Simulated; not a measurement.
# Relaxation around S on the P site in P₄Ru

S on the P site in P₄Ru, a crystal with space group P2₁/c: charge state −1, in a supercell of 40 atoms. The atoms were relaxed with PBEsol.

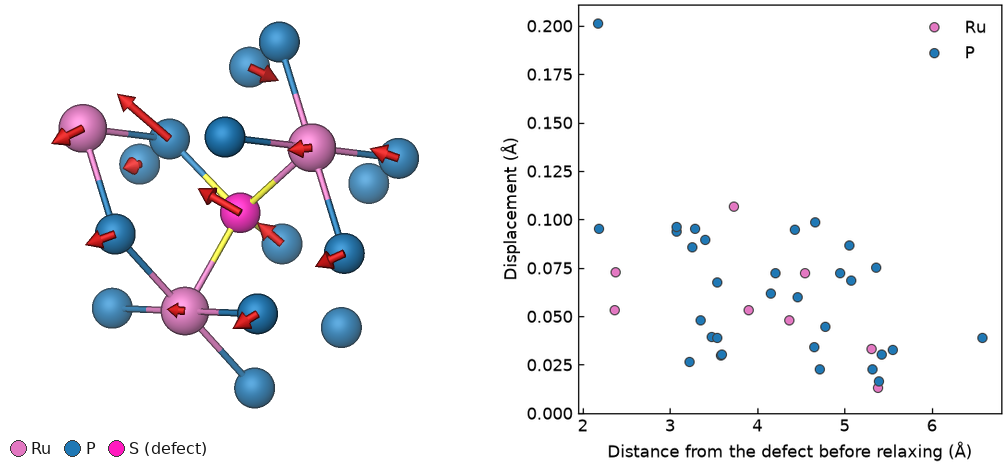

Left: the surroundings of the defect before relaxing, with arrows 7 times as long as the displacements. Right: how far each other atom moves.

The nearest neighbours of the S atom are two P and two Ru. Their distance from it grows from 2.27 to 2.29 Å on average. S itself leaves the site's centre by 0.14 Å. The largest displacement of another atom is 0.20 Å; beyond 4.6 Å, half the shortest distance between a defect and its periodic image, no atom moves by more than 0.10 Å.

Cost of the run (relaxation of atoms, PBEsol, P31Ru8S, 40 atoms, charge -1, k-mesh 1×1×1, cutoff 420 eV): 98 s of wall time on 2 threads of Arm Neoverse V2, shared host.
